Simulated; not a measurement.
# ZrS₂: 6 runs along one coordinate

System: ZrS₂ (P-3m1, 3 atoms in the cell).
Method: DFT PBEsol, scalar-relativistic, plane waves, PAW, PAW set soft_1, no spin polarisation.

The 6 runs differ only in the geometry, by a strain of the cell at fixed fractional positions. Against run 3, the strain is εzz = η. The structure derives from an entry of the Crystallography Open Database.

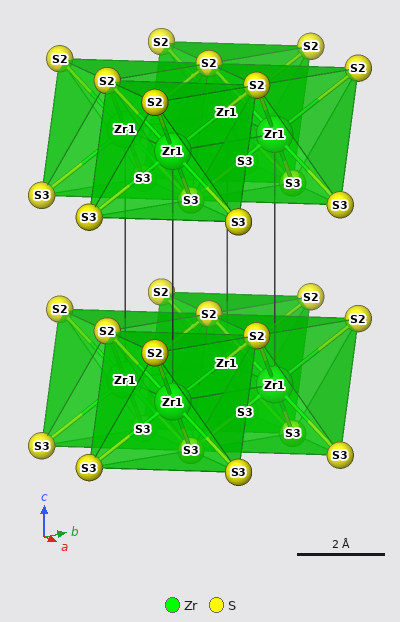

Figure 1. The structure of run 3 (polyhedral view of the cell of the calculation, seen slightly off an axis; polyhedra are completed across the faces of the cell; atoms are numbered from 1 in the order of the input).

### Input of run 3
```yaml
crystal:
  lattice:
    - [3.5436, 0.0, 0.0]
    - [-1.7718, 3.0688476209, 0.0]
    - [0.0, 0.0, 5.8861223686]
  atoms:
    - { symbol: Zr, position: [0.0, 0.0, 0.0] }
    - { symbol: S, position: [0.3333333333, 0.6666666667, 0.2468067758] }
    - { symbol: S, position: [0.6666666667, 0.3333333333, 0.7531932242] }
basis:
  ecutwfc: 420
kpoints:
  mp_grid: { grid: [9, 9, 6] }
hamiltonian:
  xc: pbesol
  pseudopotentials: { kind: paw, paw: { folder: soft_1 } }
scf:
  occupations: { method: gaussian, width: 0.05 }
output:
  forces: true
  stress: true
  eigenvalues: true
```

Command:
```bash
dft run input.yaml --threads 1 --pin off --max-ram 2048MiB --backend cpu --events-out ev --progress --plain --runs-dir out
```

Run 4 differs from it as follows:
```diff
-    - [0.0, 0.0, 5.8861223686]
+    - [0.0, 0.0, 6.1216]
```

### Results, with one run withheld

```csv
run,strain parameter η (%),"free energy per atom, from the lowest run given (meV)",pressure (GPa),gap on the mesh (eV)
1,−11.9998,213.76,22.14,0.69
2,−3.9996,35.37,10.01,0.72
3,0.0000,0.00,5.33,0.68
4,4.0006,?,?,?
5,7.9998,20.26,−1.92,0.35
6,12.0007,70.51,−4.70,0.19
```

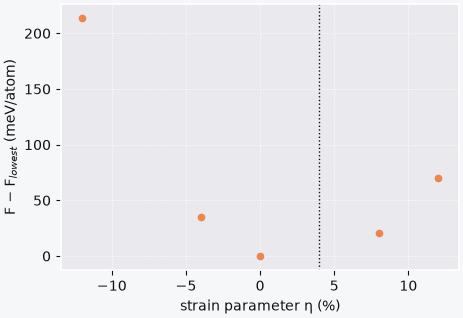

Figure 2. Free energy per atom of the runs given; the dotted line marks run 4.

What should run 4 give?

A cubic polynomial in the coordinate, fitted to the 5 runs given, misses them by at most 0.16 meV per atom. With x = η − 0.8002, it reads F = −3.3968 − 3.2685 x + 0.96899 x² − 0.0078887 x³ (meV per atom). At run 4 it gives −4.19 meV per atom, and the run itself gives −4.09. The fit has its minimum at η = 2.5230 %. The gap on the mesh lies between 0.19 eV (run 6) and 0.72 eV (run 2); run 4 has 0.51 eV. These are gaps of this functional on this mesh, which can miss the band edges; they aren't the measured gap.

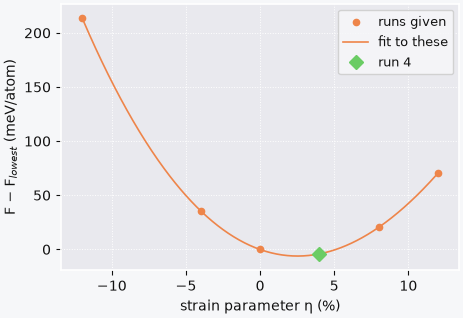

Figure 3. The fit and the withheld run.

### Output, shortened to warnings, some set-up lines, iterations and results (run 4)
```
Warning: [file] the record states the generating functional pbe (its physics header spells it `PBE`), which answers neither for hamiltonian.xc's functional nor for the pbesol family's — results may be inconsistent (PPs are generated against a specific XC)
Warning: [file] the record states the generating functional pbe (its physics header spells it `PBE`), which answers neither for hamiltonian.xc's functional nor for the pbesol family's — results may be inconsistent (PPs are generated against a specific XC)
Basis set: ecut = 420 eV, 1299 PW (Γ), exchange–correlation on 48×48×90 points (8 copies of the dense FFT grid, shifted against one another)
Symmetry: 12 space group operations
k-points: 62 of 486
Initial density: superposition of atomic densities (chi_scale 0.1, normalization cell, long waves kept (reshape's long-wave potential 0.08 eV rms))
[...]
SCF iter   1: F=—  HF=-5904.865520 eV  |F-HF|=—  |Δ(HF+E_count)|=         —  Δρ=5.72e-2  dr2=8.85e0  ethr=3.10e-3  ⟨swp⟩=6.6  Hψ=6178  notcnv=0
SCF iter   2: F=—  HF=-5903.503170 eV  |F-HF|=—  |Δ(HF+E_count)|=    1.36e0  Δρ=2.56e-2  dr2=1.93e0  ethr=3.10e-3  ⟨swp⟩=3.1  Hψ=2187  notcnv=0
SCF iter   3: F=—  HF=-5903.131577 eV  |F-HF|=—  |Δ(HF+E_count)|=   3.72e-1  Δρ=5.44e-3  dr2=3.27e-2  ethr=3.10e-3  ⟨swp⟩=3.0  Hψ=1731  notcnv=0
SCF iter   4: F=—  HF=-5903.130132 eV  |F-HF|=—  |Δ(HF+E_count)|=   1.45e-3  Δρ=1.36e-3  dr2=2.56e-3  ethr=1.36e-4  ⟨swp⟩=2.1  Hψ=2011  notcnv=0
SCF iter   5: F=—  HF=-5903.130763 eV  |F-HF|=—  |Δ(HF+E_count)|=   6.31e-4  Δρ=5.59e-4  dr2=3.58e-4  ethr=1.07e-5  ⟨swp⟩=2.1  Hψ=1426  notcnv=0
SCF iter   6: F=—  HF=-5903.131049 eV  |F-HF|=—  |Δ(HF+E_count)|=   2.86e-4  Δρ=1.07e-4  dr2=8.78e-6  ethr=1.49e-6  ⟨swp⟩=2.0  Hψ=1486  notcnv=0
SCF iter   7: F=—  HF=-5903.131051 eV  |F-HF|=—  |Δ(HF+E_count)|=   2.10e-6  Δρ=2.28e-5  dr2=4.49e-7  ethr=3.66e-8  ⟨swp⟩=2.1  Hψ=1491  notcnv=0
SCF iter   8: F=-5903.131052 eV  HF=-5903.131052 eV  |F-HF|=2.71e-8  |Δ(HF+E_count)|=   8.49e-7  Δρ=5.35e-6  dr2=2.47e-8  ethr=4.17e-10  ⟨swp⟩=8.1  Hψ=5535  notcnv=0
SCF 1 converged in 8 iterations: F = -5903.131052 eV  dr2 = 2.47e-8
SCF converged after 8 iterations
Free energy (F): -5903.131052 eV
Harris-Foulkes:  -5903.131052 eV  (|F-HF|=2.71e-8)
Internal energy: -5903.131052 eV  (E = F + TS)
E sigma→0 (E₀):  -5903.131052 eV
Fermi energy:    7.575728 eV
--- Per-component energies (eV) ---
  E_band       = -160.203865
  E_kinetic    = 527.911130
  E_local      = -1332.298466  (includes V_loc(G=0)·N_el)
  E_nonlocal   = 143.957020
  E_hartree    = 481.602504
  E_xc         = -330.594288
  E_vxc        = -348.662147  (∫ρ·V_xc dr)
  E_paw        = -4094.003052  (= ΣΔE_a)
  E_vpaw       = -114.316119  (= ΣTr[D̂ρ^β])
  E_aug_tail   = -0.000024  (compensation charges beyond the density's cutoff)
  E_ewald      = -1299.995496
  E_core_change = 0.289620  (= ΣΔE_core)
  E_smearing   = -0.000000  (= −TS)
  E_closure    = -0.000000  (closes the sum)
  Σ components = -5903.131052   (vs F -5903.131052, Δ=0.00e0)
--- Forces (eV/Å), atoms counted from 1 ---
  atom   1  Zr    -0.00000000     0.00000000     0.00000000
  atom   2  S     -0.00000000    -0.00000000    -0.19908970
  atom   3  S      0.00000000     0.00000000     0.19908970
  max |Σ_I F_I| component: 1.33e-31 eV/Å
--- Stress (GPa, compression-positive) ---
        3.083755       0.000000       0.000000
       -0.000000       3.083755       0.000000
        0.000000       0.000000      -1.985623
  P = ⅓ Tr σ = 1.3940 GPa (13.940 kbar)
```

The program warns: the PAW datasets were made with another functional.

Time and hardware: 6 timed runs behind this (PBEsol single point; inputs of 3 atoms) took 6 to 7.9 s of wall time each (median 7.3 s), on one thread of Arm Neoverse N1. The hosts were shared, so the times are rough. The program was a development build.
